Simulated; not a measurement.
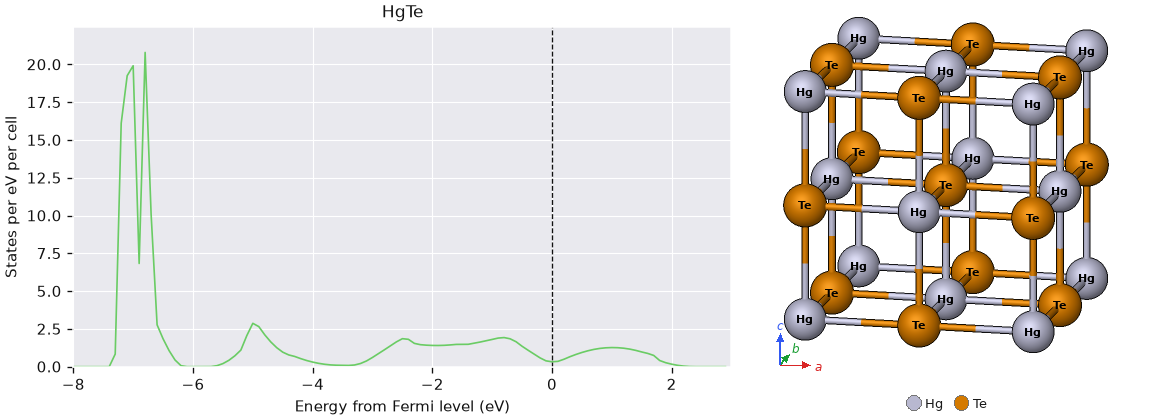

Density of states, beside the structure. Energies are counted from the Fermi level.

The material is HgTe, space group Fm-3m, 2 atoms in the cell; a = 4.35 Å, b = 4.35 Å, c = 4.35 Å, α = 60.00°, β = 60.00°, γ = 60.00°.

Level of theory: DFT PBE, scalar-relativistic, plane waves, PAW, no spin polarisation, 4×4×4 k mesh, 420 eV cutoff.

### Metal or insulator, and how many states lie at the Fermi level?

It is a metal. The density of states at the Fermi level isn't well fixed here: it changes fast, and within 0.3 eV it runs from 0.32 to 0.84 per eV and cell.

Spin-orbit coupling is left out, which matters for Hg. The k mesh is coarse, so the curve is spiky and fine features aren't converged.

Time and hardware: the PBE single point behind this (2 atoms in its input) took 3 s of wall time on one thread (processor not recorded). The program was a development build.
